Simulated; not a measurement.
# GaGe3: structure types compared, part 3 of 4

2 trial structures of GaGe3 are relaxed, then compared.

DFT r2SCAN, scalar-relativistic, plane waves, PAW. The steps go on from the part before.

## 7. Coarse relaxation (candidate B)

Input file input.yaml:

```yaml
crystal:
  lattice:
    - [0.0, 3.4731938027, 3.4731938027]
    - [3.4731938027, 0.0, 3.4731938027]
    - [3.4731938027, 3.4731938027, 0.0]
  atoms:
    - { symbol: Ga, position: [0.0, 0.0, 0.0] }
    - { symbol: Ge, position: [0.5, 0.5, 0.5] }
    - { symbol: Ge, position: [0.25, 0.25, 0.25] }
    - { symbol: Ge, position: [0.75, 0.75, 0.75] }
basis:
  ecutwfc: 500
kpoints:
  mp_grid: { grid: [4, 4, 4] }
hamiltonian:
  xc: r2scan
scf:
  occupations: { method: gaussian, width: 0.1 }
  lower_state_search: "off"
output:
  forces: true
  stress: true
  eigenvalues: true
relax:
  adjacent_minimum: "off"
  f_tol: 0.04
  max_steps: 70
  cell: { stress_tol: 0.4 }
```

Command:

```console
dft run input.yaml --threads 1 --pin off --max-ram 2560MiB --backend cpu --events-out ev --progress --plain --runs-dir out
```

The program printed:

```text
Warning: RAYON_NUM_THREADS=1 ignored (pool sized by the plan → 1); use --threads N
Engine: dft, aarch64-unknown-linux-gnu
Pseudopotentials: kind: paw
Pseudopotential: Ga, paw, valence charge 13, recommended cutoff 500 eV (meta_gga), Ga.paw
Pseudopotential: Ge, paw, valence charge 14, recommended cutoff 500 eV (meta_gga), Ge.paw
Functional definition: r2SCAN
  parameter k0 = 0.174
  parameter k1 = 0.065
  parameter a1 = 4.9479
  exchange = r2scan_x(k0 = k0, k1 = k1, a1 = a1)
  correlation = r2scan_c
Crystal: 4 atoms, lattice volume = 83.795 Å³
Basis set: ecut = 500 eV, 2109 PW (Γ), exchange–correlation on 144×144×144 points (64 copies of the dense FFT grid, shifted against one another)
Bands: 33, of which v1, the nominal top of the filled ones, is band 28 counted from 1 (27 counted from 0)
Symmetry: 48 space group operations
Space group: Fm-3m (ITA 225), of the structure as read, at distance tolerance 4.4e-5 Å
k-points: 8 of 64
Non-local potential: Ga, projectors of the file, l = 0: 2, l = 1: 2, l = 2: 3, l = 3: 1
Non-local potential: Ge, projectors of the file, l = 0: 2, l = 1: 2, l = 2: 3, l = 3: 1
PAW form: soft (Blöchl's): semilocal exchange-correlation on the pseudo side does not see the compensation charge
PAW frozen core: Ga, regenerated for the run's functional (the file was generated under x = pbe(κ = 0.804, μ = 0.2195149727645171), c = pbe(β = 0.06672455060314922))
PAW frozen core: Ge, regenerated for the run's functional (the file was generated under x = pbe(κ = 0.804, μ = 0.2195149727645171), c = pbe(β = 0.06672455060314922))
PAW one-centre angular grid: Ga, 590 points (default); XC on 160 Gauss nodes
PAW one-centre angular grid: Ge, 590 points (default); XC on 160 Gauss nodes
Initial density: superposition of atomic densities (neutral atoms: chi_scale 0, normalization atom), corrected by the library's trained network
Initial wavefunctions: pseudopotential atomic-orbital guess
Functional: x = r2scan, c = r2scan; τ floored in thin density (d = 2e-4 eV/Å³)
SCF iter   1: F=-16697.147051 eV  HF=-16697.165838 eV  |F-HF|=1.88e-2  |Δ(HF+E_count)|=         —  Δρ=7.42e-3  dr2=2.57e-2  dr2_τ=4.83e-4  ethr=1.77e-3  ⟨swp⟩=6.4  Hψ=2175  notcnv=0  defer=3
automatic band count: the SCF goes on with 38 bands, as 33 were too few: the levels above may hold too much charge
preconditioner: auto → none  [insulator: Δε(μ)=0.290 eV  Ē_g=23.373 eV  σ=0.100 eV  W_gap=0.95  n_scr=14 (ndim 8)  ℏωp=30.1 eV  f_vac=0.000  D(μ)=0.25/eV (n_scr^D=0)  ε∞_Penn≈2.7]
SCF iter   2: F=-16697.173217 eV  HF=-16697.172437 eV  |F-HF|=7.80e-4  |Δ(HF+E_count)|=   6.60e-3  Δρ=1.49e-3  dr2=1.50e-3  dr2_τ=6.88e-5  ethr=4.67e-5  ⟨swp⟩=2.0  Hψ=678  notcnv=0  defer=26
SCF iter   3: F=-16697.174336 eV  HF=-16697.173686 eV  |F-HF|=6.50e-4  |Δ(HF+E_count)|=   1.25e-3  Δρ=1.05e-3  dr2=4.55e-4  dr2_τ=1.01e-5  ethr=2.73e-6  ⟨swp⟩=2.0  Hψ=492  notcnv=0  defer=26
SCF iter   4: F=-16697.174421 eV  HF=-16697.174496 eV  |F-HF|=7.56e-5  |Δ(HF+E_count)|=   8.11e-4  Δρ=3.80e-4  dr2=1.47e-4  dr2_τ=1.08e-6  ethr=8.27e-7  ⟨swp⟩=2.0  Hψ=532  notcnv=0  defer=26
SCF iter   5: F=-16697.174534 eV  HF=-16697.174526 eV  |F-HF|=7.92e-6  |Δ(HF+E_count)|=   2.93e-5  Δρ=8.08e-5  dr2=3.46e-6  dr2_τ=5.18e-8  ethr=2.68e-7  ⟨swp⟩=2.0  Hψ=535  notcnv=0  defer=26
SCF iter   6: F=-16697.174528 eV  HF=-16697.174528 eV  |F-HF|=9.42e-7  |Δ(HF+E_count)|=   1.90e-6  Δρ=2.50e-5  dr2=3.28e-7  dr2_τ=4.59e-9  ethr=6.29e-9  ⟨swp⟩=2.0  Hψ=343  notcnv=0  defer=26
SCF iter   7: F=-16697.174529 eV  HF=-16697.174529 eV  |F-HF|=4.70e-8  |Δ(HF+E_count)|=   1.19e-6  Δρ=8.23e-6  dr2=3.42e-8  dr2_τ=4.99e-10  ethr=1.82e-10  ⟨swp⟩=8.8  Hψ=1269  notcnv=0
SCF 1 converged in 7 iterations: F = -16697.174529 eV  dr2 = 3.42e-8
relax step   1: F+E_penalty+E_count = -16697.17452877 eV  Δ(F+E_penalty+E_count) = +0.000e0 eV  max|allowed force component| = 1.156e-18 eV/Å  Δτ_max = 0.0000 Å  P = -5.565 GPa  Ω = 83.795 Å³  (7 SCF iters, dr2 threshold 1.00e-7 eV, accepted)
Crystal: 4 atoms, lattice volume = 73.256 Å³
Basis set: ecut = 500 eV, 1837 PW (Γ), exchange–correlation on 144×144×144 points (64 copies of the dense FFT grid, shifted against one another)
Bands: 38, of which v1, the nominal top of the filled ones, is band 28 counted from 1 (27 counted from 0)
Initial density: handed on by an earlier stage of this run
Initial wavefunctions: those handed on with the density
iter 1 solved again at ethr=3.37e-6 eV; its pass at ethr=3.10e-3 eV (dr2=1.85e-3 eV) is discarded
SCF iter   1: F=-16697.288683 eV  HF=-16697.106505 eV  |F-HF|=1.82e-1  |Δ(HF+E_count)|=         —  Δρ=1.15e-3  dr2=1.80e-3  dr2_τ=6.18e-2  ethr=3.37e-6  ⟨swp⟩=2.0  Hψ=1748  notcnv=0
preconditioner: auto → none  [insulator: Δε(μ)=0.330 eV  Ē_g=23.852 eV  σ=0.100 eV  W_gap=0.98  n_scr=14 (ndim 8)  ℏωp=32.2 eV  f_vac=0.000  D(μ)=0.13/eV (n_scr^D=0)  ε∞_Penn≈2.8]
SCF iter   2: F=-16697.299361 eV  HF=-16697.300222 eV  |F-HF|=8.61e-4  |Δ(HF+E_count)|=   1.94e-1  Δρ=1.47e-3  dr2=2.49e-3  dr2_τ=1.64e-5  ethr=3.28e-6  ⟨swp⟩=2.6  Hψ=648  notcnv=0
SCF iter   3: F=-16697.300455 eV  HF=-16697.300116 eV  |F-HF|=3.39e-4  |Δ(HF+E_count)|=   1.06e-4  Δρ=1.08e-3  dr2=7.24e-4  dr2_τ=5.97e-6  ethr=3.28e-6  ⟨swp⟩=2.0  Hψ=433  notcnv=0
SCF iter   4: F=-16697.300686 eV  HF=-16697.300473 eV  |F-HF|=2.13e-4  |Δ(HF+E_count)|=   3.56e-4  Δρ=7.18e-4  dr2=2.19e-4  dr2_τ=4.11e-6  ethr=1.32e-6  ⟨swp⟩=2.0  Hψ=398  notcnv=0
SCF iter   5: F=-16697.300727 eV  HF=-16697.300768 eV  |F-HF|=4.12e-5  |Δ(HF+E_count)|=   2.95e-4  Δρ=3.02e-4  dr2=1.07e-4  dr2_τ=1.27e-6  ethr=3.99e-7  ⟨swp⟩=2.0  Hψ=409  notcnv=0
SCF iter   6: F=-16697.300746 eV  HF=-16697.300774 eV  |F-HF|=2.81e-5  |Δ(HF+E_count)|=   6.58e-6  Δρ=2.03e-4  dr2=5.98e-5  dr2_τ=1.78e-7  ethr=1.95e-7  ⟨swp⟩=2.0  Hψ=363  notcnv=0
SCF iter   7: F=-16697.300773 eV  HF=-16697.300775 eV  |F-HF|=1.24e-6  |Δ(HF+E_count)|=   3.08e-7  Δρ=6.26e-5  dr2=4.82e-6  dr2_τ=1.52e-8  ethr=1.09e-7  ⟨swp⟩=2.0  Hψ=365  notcnv=0
SCF iter   8: F=-16697.300776 eV  HF=-16697.300776 eV  |F-HF|=4.93e-9  |Δ(HF+E_count)|=   1.09e-6  Δρ=9.61e-6  dr2=9.70e-8  dr2_τ=4.41e-10  ethr=7.27e-10  ⟨swp⟩=3.9  Hψ=1153  notcnv=0
SCF 2 converged in 8 iterations: F = -16697.300776 eV  dr2 = 9.70e-8
relax step   2: F+E_penalty+E_count = -16697.30077575 eV  Δ(F+E_penalty+E_count) = -1.262e-1 eV  max|allowed force component| = 5.450e-17 eV/Å  Δτ_max = 0.0000 Å  P = +2.910 GPa  Ω = 73.256 Å³  energy of the carried Pulay correction = +3.822e-3 eV  (8 SCF iters, dr2 threshold 4.00e-7 eV, accepted)
Crystal: 4 atoms, lattice volume = 76.561 Å³
Basis set: ecut = 500 eV, 1917 PW (Γ), exchange–correlation on 144×144×144 points (64 copies of the dense FFT grid, shifted against one another)
iter 1 solved again at ethr=1.07e-6 eV; its pass at ethr=3.10e-3 eV (dr2=5.87e-4 eV) is discarded
SCF iter   1: F=-16697.321134 eV  HF=-16697.271462 eV  |F-HF|=4.97e-2  |Δ(HF+E_count)|=         —  Δρ=6.98e-4  dr2=6.06e-4  dr2_τ=7.44e-3  ethr=1.07e-6  ⟨swp⟩=2.0  Hψ=1598  notcnv=0
preconditioner: auto → none  [insulator: Δε(μ)=0.289 eV  Ē_g=23.613 eV  σ=0.100 eV  W_gap=0.95  n_scr=14 (ndim 8)  ℏωp=31.5 eV  f_vac=0.000  D(μ)=0.25/eV (n_scr^D=0)  ε∞_Penn≈2.8]
SCF iter   2: F=-16697.323022 eV  HF=-16697.323344 eV  |F-HF|=3.22e-4  |Δ(HF+E_count)|=   5.19e-2  Δρ=5.98e-4  dr2=6.27e-4  dr2_τ=3.65e-6  ethr=1.07e-6  ⟨swp⟩=2.0  Hψ=631  notcnv=0
SCF iter   3: F=-16697.323272 eV  HF=-16697.323251 eV  |F-HF|=2.06e-5  |Δ(HF+E_count)|=   9.33e-5  Δρ=3.77e-4  dr2=1.40e-4  dr2_τ=6.15e-7  ethr=1.07e-6  ⟨swp⟩=2.0  Hψ=351  notcnv=0
SCF iter   4: F=-16697.323310 eV  HF=-16697.323309 eV  |F-HF|=1.11e-6  |Δ(HF+E_count)|=   5.76e-5  Δρ=1.63e-4  dr2=1.44e-5  dr2_τ=2.33e-7  ethr=2.55e-7  ⟨swp⟩=2.0  Hψ=371  notcnv=0
SCF iter   5: F=-16697.323315 eV  HF=-16697.323325 eV  |F-HF|=9.98e-6  |Δ(HF+E_count)|=   1.64e-5  Δρ=8.84e-5  dr2=1.49e-5  dr2_τ=5.29e-8  ethr=2.63e-8  ⟨swp⟩=2.0  Hψ=508  notcnv=0
SCF iter   6: F=-16697.323320 eV  HF=-16697.323322 eV  |F-HF|=2.03e-6  |Δ(HF+E_count)|=   2.85e-6  Δρ=4.23e-5  dr2=3.39e-6  dr2_τ=2.72e-9  ethr=2.63e-8  ⟨swp⟩=2.0  Hψ=313  notcnv=0
SCF iter   7: F=-16697.323321 eV  HF=-16697.323321 eV  |F-HF|=2.87e-7  |Δ(HF+E_count)|=   6.87e-7  Δρ=1.90e-5  dr2=6.09e-7  dr2_τ=9.56e-10  ethr=6.16e-9  ⟨swp⟩=1.6  Hψ=310  notcnv=0
SCF iter   8: F=-16697.323321 eV  HF=-16697.323321 eV  |F-HF|=2.01e-8  |Δ(HF+E_count)|=   4.78e-8  Δρ=7.18e-6  dr2=7.61e-8  dr2_τ=1.58e-10  ethr=7.27e-10  ⟨swp⟩=4.5  Hψ=880  notcnv=0
SCF 3 converged in 8 iterations: F = -16697.323321 eV  dr2 = 7.61e-8
relax step   3: F+E_penalty+E_count = -16697.32332131 eV  Δ(F+E_penalty+E_count) = -2.255e-2 eV  max|allowed force component| = 6.187e-17 eV/Å  Δτ_max = 0.0000 Å  P = -0.468 GPa  Ω = 76.561 Å³  energy of the carried Pulay correction = +2.569e-3 eV  (8 SCF iters, dr2 threshold 4.00e-7 eV, accepted)
Crystal: 4 atoms, lattice volume = 76.072 Å³
iter 1 solved again at ethr=2.23e-8 eV; its pass at ethr=3.10e-3 eV (dr2=1.23e-5 eV) is discarded
SCF iter   1: F=-16697.324206 eV  HF=-16697.323315 eV  |F-HF|=8.91e-4  |Δ(HF+E_count)|=         —  Δρ=8.26e-5  dr2=8.79e-6  dr2_τ=1.52e-4  ethr=2.23e-8  ⟨swp⟩=2.2  Hψ=1369  notcnv=0
preconditioner: auto → none  [insulator: Δε(μ)=0.297 eV  Ē_g=23.648 eV  σ=0.100 eV  W_gap=0.96  n_scr=14 (ndim 8)  ℏωp=31.6 eV  f_vac=0.000  D(μ)=0.23/eV (n_scr^D=0)  ε∞_Penn≈2.8]
SCF iter   2: F=-16697.324245 eV  HF=-16697.324250 eV  |F-HF|=4.92e-6  |Δ(HF+E_count)|=   9.35e-4  Δρ=8.37e-5  dr2=1.12e-5  dr2_τ=6.25e-8  ethr=1.60e-8  ⟨swp⟩=2.0  Hψ=529  notcnv=0
SCF iter   3: F=-16697.324250 eV  HF=-16697.324249 eV  |F-HF|=7.72e-7  |Δ(HF+E_count)|=   1.19e-6  Δρ=5.64e-5  dr2=2.92e-6  dr2_τ=1.42e-8  ethr=1.60e-8  ⟨swp⟩=2.2  Hψ=355  notcnv=0
SCF iter   4: F=-16697.324251 eV  HF=-16697.324251 eV  |F-HF|=3.53e-7  |Δ(HF+E_count)|=   2.20e-6  Δρ=2.32e-5  dr2=2.88e-7  dr2_τ=6.51e-9  ethr=7.27e-10  ⟨swp⟩=3.0  Hψ=1186  notcnv=0
SCF 4 converged in 4 iterations: F = -16697.324251 eV  dr2 = 2.88e-7
relax step   4: F+E_penalty+E_count = -16697.32425083 eV  Δ(F+E_penalty+E_count) = -9.295e-4 eV  max|allowed force component| = 6.881e-17 eV/Å  Δτ_max = 0.0000 Å  P = -0.018 GPa  Ω = 76.072 Å³  energy of the carried Pulay correction = +2.751e-3 eV  (4 SCF iters, dr2 threshold 4.00e-7 eV, accepted)
Initial wavefunctions: pseudopotential atomic-orbital guess (no wavefunctions were taken with the density)
iter 1 solved again at ethr=8.74e-9 eV; its pass at ethr=3.10e-3 eV (dr2=4.81e-6 eV) is discarded
SCF iter   1: F=-16697.322055 eV  HF=-16697.322051 eV  |F-HF|=4.21e-6  |Δ(HF+E_count)|=         —  Δρ=1.10e-4  dr2=2.60e-6  dr2_τ=4.19e-6  ethr=8.74e-9  ⟨swp⟩=3.1  Hψ=1950  notcnv=0
preconditioner: auto → none  [insulator: Δε(μ)=0.296 eV  Ē_g=23.646 eV  σ=0.100 eV  W_gap=0.96  n_scr=14 (ndim 8)  ℏωp=31.6 eV  f_vac=0.000  D(μ)=0.23/eV (n_scr^D=0)  ε∞_Penn≈2.8]
SCF iter   2: F=-16697.322057 eV  HF=-16697.322056 eV  |F-HF|=1.14e-6  |Δ(HF+E_count)|=   4.92e-6  Δρ=6.53e-5  dr2=1.08e-6  dr2_τ=9.07e-8  ethr=4.73e-9  ⟨swp⟩=2.0  Hψ=524  notcnv=0
SCF iter   3: F=-16697.322057 eV  HF=-16697.322057 eV  |F-HF|=1.16e-8  |Δ(HF+E_count)|=   1.24e-6  Δρ=1.11e-5  dr2=3.06e-8  dr2_τ=7.68e-9  ethr=1.96e-9  ⟨swp⟩=2.6  Hψ=494  notcnv=0
SCF iter   4: F=-16697.322057 eV  HF=-16697.322057 eV  |F-HF|=3.89e-9  |Δ(HF+E_count)|=   6.16e-8  Δρ=4.27e-6  dr2=5.49e-9  dr2_τ=2.46e-10  ethr=5.56e-11  ⟨swp⟩=2.0  Hψ=526  notcnv=0
SCF iter   5: F=-16697.322057 eV  HF=-16697.322057 eV  |F-HF|=6.88e-10  |Δ(HF+E_count)|=   5.92e-9  Δρ=1.41e-6  dr2=1.06e-9  dr2_τ=2.16e-11  ethr=4.65e-12  ⟨swp⟩=4.5  Hψ=943  notcnv=0
SCF 5 converged in 5 iterations: F = -16697.322057 eV  dr2 = 1.06e-9
relax step   5: F+E_penalty+E_count = -16697.32205696 eV  Δ(F+E_penalty+E_count) = +2.194e-3 eV  max|allowed force component| = 7.112e-17 eV/Å  Δτ_max = 0.0000 Å  P = -0.043 GPa  Ω = 76.072 Å³  stress off target by 4.31e-2 GPa  SCF on the basis re-selected at this cell (its energy is not comparable with the rows above)  (5 SCF iters)
basis re-selected at this cell: Δ(F+E_penalty+E_count) = +2.194e-3 eV, ΔP = -0.025 GPa vs the last step (what re-selecting the basis moved, of the pressure what is left beyond the Pulay correction that the steps carried, after the strain that the cell walked since its last selection, with what the two solves' SCF thresholds leave and, on support functions, any second-order correction that the steps lacked; it is no measure of the basis error at this ecutwfc). This SCF's stress stands 4.31e-2 GPa from its target on what of the cell is left free (relax.cell.stress_tol is 4.00e-1 GPa) and its largest allowed force component is 7.11e-17 eV/Å (relax.f_tol is 4.00e-2 eV/Å): within both
SCF converged after 5 iterations
Free energy (F): -16697.322057 eV
Harris-Foulkes:  -16697.322057 eV  (|F-HF|=6.88e-10)
Internal energy: -16697.320912 eV  (E = F + TS)
E sigma→0 (E₀):  -16697.321484 eV
Entropy (-TS):   -0.001145 eV (-0.286 meV/atom)
Fermi energy:    10.600502 eV
--- Per-component energies (eV) ---
  E_band       = -415.339124
  E_kinetic    = 442.995069
  E_local      = -8198.329187  (includes V_loc(G=0)·N_el)
  E_nonlocal   = 1671.839382
  E_hartree    = 3643.438440
  E_xc         = -269.365313
  E_vxc        = -264.051769  (∫ρ·V_xc dr)
  E_paw        = -8088.981966  (= ΣΔE_a)
  E_vpaw       = -1370.200478  (= ΣTr[D̂ρ^β])
  E_aug_tail   = 0.000030  (compensation charges beyond the density's cutoff)
  E_vtau       = 15.531681  (kinetic-family band-sum trace: ∫τ·v_τ [+ j·A + Jᵃ·Aᵃ] dr)
  E_ewald      = -5895.007000
  E_core_change = -3.910367  (= ΣΔE_core)
  E_smearing   = -0.001145  (= −TS)
  E_closure    = -0.000000  (closes the sum)
  Σ components = -16697.322057   (vs F -16697.322057, Δ=0.00e0)
--- Forces (eV/Å), atoms counted from 1 ---
  atom   1  Ga     0.00000000    -0.00000000    -0.00000000
  atom   2  Ge     0.00000000    -0.00000000    -0.00000000
  atom   3  Ge     0.00000000     0.00000000     0.00000000
  atom   4  Ge    -0.00000000    -0.00000000    -0.00000000
  max |Σ_I F_I| component: 2.31e-18 eV/Å
--- Stress (GPa, compression-positive) ---
       -0.043077      -0.000000      -0.000000
       -0.000000      -0.043077      -0.000000
       -0.000000      -0.000000      -0.043077
  P = ⅓ Tr σ = -0.0431 GPa (-0.431 kbar)
--- Band table (eV; the first three rows and the last of 8) ---
  k-point 0: bands = ["-14.8669", "-14.8669", "-14.8669", "-14.8599", "-14.8599", "-14.7805", "-14.7805", "-14.7805", "-14.7651", "-14.7651", "-14.7368", "-14.7368", "-14.7368", "-14.7328", "-14.7328", "-4.8762", "-4.8762", "-4.8762", "-4.8481", "-4.8481", "-2.7873", "4.6680", "5.8391", "8.7929", "8.7929", "8.7929", "9.1111", "9.1111", "9.1111", "9.6444", "10.7285", "10.7285", "10.7285", "15.6264", "15.6264", "21.0192", "21.0192", "21.0192"]
  k-point 1: bands = ["-14.8719", "-14.8719", "-14.8672", "-14.8534", "-14.8534", "-14.7745", "-14.7745", "-14.7670", "-14.7639", "-14.7639", "-14.7503", "-14.7432", "-14.7432", "-14.7339", "-14.7339", "-4.8818", "-4.8729", "-4.8729", "-4.8491", "-4.8491", "-2.1435", "2.8924", "4.8180", "7.2446", "7.8088", "7.8088", "9.1682", "9.2823", "9.2823", "11.5879", "11.5879", "13.5633", "14.7066", "17.3181", "18.0712", "18.0712", "19.2186", "19.2186"]
  k-point 2: bands = ["-14.8766", "-14.8766", "-14.8639", "-14.8462", "-14.8462", "-14.7684", "-14.7681", "-14.7681", "-14.7593", "-14.7593", "-14.7537", "-14.7537", "-14.7526", "-14.7356", "-14.7356", "-4.8886", "-4.8706", "-4.8706", "-4.8491", "-4.8491", "-0.5171", "0.1741", "4.6009", "6.2694", "7.7095", "7.7095", "8.3034", "8.3034", "12.5042", "12.5220", "14.7807", "14.7807", "15.4097", "15.4097", "17.5644", "18.9659", "23.0022", "23.0022"]
  k-point 7: bands = ["-14.8788", "-14.8701", "-14.8701", "-14.8477", "-14.8419", "-14.7735", "-14.7727", "-14.7727", "-14.7676", "-14.7610", "-14.7472", "-14.7472", "-14.7427", "-14.7427", "-14.7270", "-4.8800", "-4.8800", "-4.8623", "-4.8584", "-4.8486", "1.1393", "1.2361", "1.2361", "2.8625", "8.6395", "8.6395", "9.0569", "9.2770", "14.1905", "14.3555", "14.9991", "14.9991", "16.8986", "16.9782", "16.9782", "17.1261", "22.2881", "22.2881"]
--- Relaxed structure (4 steps of the walk, 4 accepted, 1 SCFs on fresh bases) ---
  F+E_penalty+E_count = -16697.32205696 eV   max|allowed force component| = 7.112e-17 eV/Å   (the final SCF, on the basis selected at the relaxed cell)
  cell:  # Å, volume = 76.0716 Å³
    - [1.286581439066199e-33, 3.36303127721285, 3.36303127721285]
    - [3.36303127721285, -6.369215801182059e-36, 3.36303127721285]
    - [3.36303127721285, 3.36303127721285, 6.432907191530683e-34]
  atoms:
    - { symbol: Ga, position: [-4.559756425852468e-34, 3.59037935806379e-34, 4.189043411047548e-34] }
    - { symbol: Ge, position: [0.49999999999999994, 0.49999999999999994, 0.49999999999999994] }
    - { symbol: Ge, position: [0.24999999999999997, 0.24999999999999997, 0.24999999999999997] }
    - { symbol: Ge, position: [0.75, 0.75, 0.75] }
```

Wall time 21 s (1 thread of Arm Neoverse V2, shared host); peak memory 0.54 GiB.

The steps of the relaxation:

```
step  E - E(step 1) (eV/cell)  largest force component (eV/Å)  pressure (GPa)  volume (Å³)
   1                   0.0000                          0.0000           -5.57        83.79
   2                  -0.1262                          0.0000            2.91        73.26
   3                  -0.1488                          0.0000           -0.47        76.56
   4                  -0.1497                          0.0000           -0.02        76.07
   5                  -0.1475                          0.0000           -0.04        76.07
```

Step 1 is the start. Step 5 repeats the geometry before it on a plane-wave basis chosen anew for that cell, so its energy need not be comparable with the rows above.

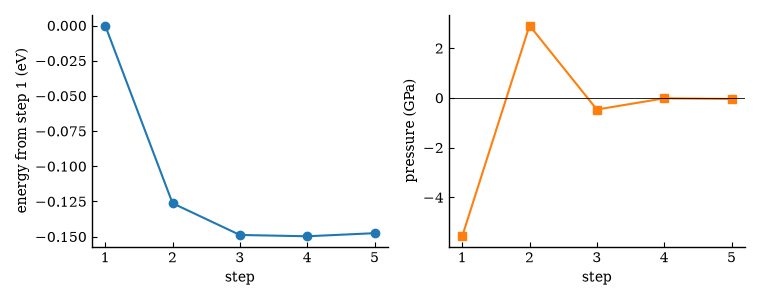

Energy and pressure along the relaxation.

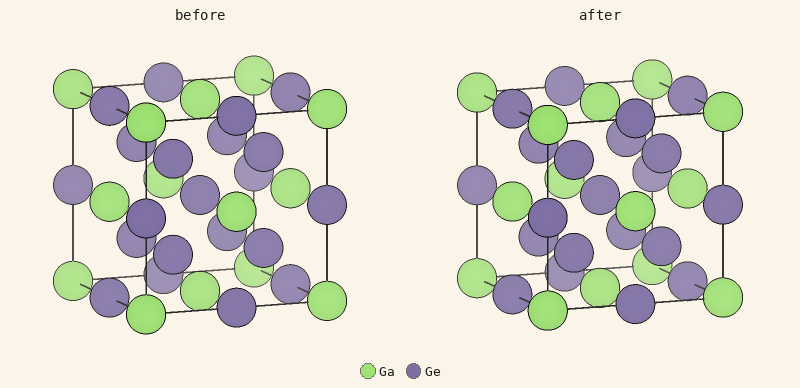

The structure before (left) and after (right) the relaxation, drawn at the same scale.

Lengths and angles in the start's conventional setting:

|  | before | after | change |
| --- | --- | --- | --- |
| a (Å) | 6.946 | 6.726 | -3.2 % |
| b (Å) | 6.946 | 6.726 | -3.2 % |
| c (Å) | 6.946 | 6.726 | -3.2 % |
| volume (Å³/atom) | 20.95 | 19.02 | -9.2 % |
| shortest distance (Å) | 3.008 | 2.912 | -3.2 % |
| space group (0.01 Å) | Fm-3m | Fm-3m | same |

The run keeps the 48 symmetry operations of the start, so it could not have lowered the symmetry.

(Continued in part 4 of 4.)
